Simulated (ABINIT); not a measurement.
# The band structure of MgO

MgO in the hexagonal space group P6₃mc, with a = 3.308 Å and c = 4.983 Å. The bands below were calculated in ABINIT with the PBEsol functional (a plane-wave cutoff of 1034 eV). Dots are the computed points. Zero is the top of the valence band.

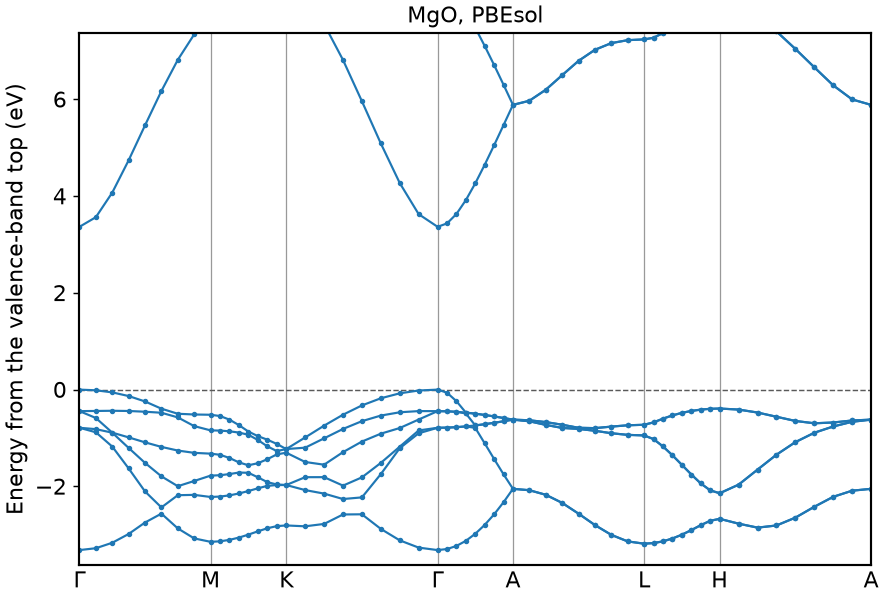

Both band edges lie at Γ on this path. The gap is 3.36 eV and direct on this path, to within 0.01 eV. The top valence bands (6 of them) reach down to −3.3 eV. Gaps from PBEsol tend to fall short of measured ones, often by a third or more. This is not the usual form of MgO, which has the space group Fm3̄m.

```
point  highest filled (eV)  lowest empty (eV)  difference (eV)
    Γ                 0.00               3.36             3.36
    M                −0.52               7.62             8.14
    K                −1.23               8.14             9.37
    A                −0.62               5.88             6.51
    L                −0.73               7.24             7.96
    H                −0.39               8.33             8.72
```

Some of these levels lie outside the frame of the plot.

Wall times in the study that this comes from, which may hold more runs than are used here (ABINIT, PBEsol, MgO, 4 atoms, cutoff 38 Ha), all on 4 MPI ranks of Arm Neoverse V1, shared host:

| run | k-mesh | wall time |
| --- | --- | --- |
| SCF | 6×6×4 | 17 s |
| bands | – | 20 s |

Each time is that of one step. Some steps read the files of earlier runs, which need not all be listed here.
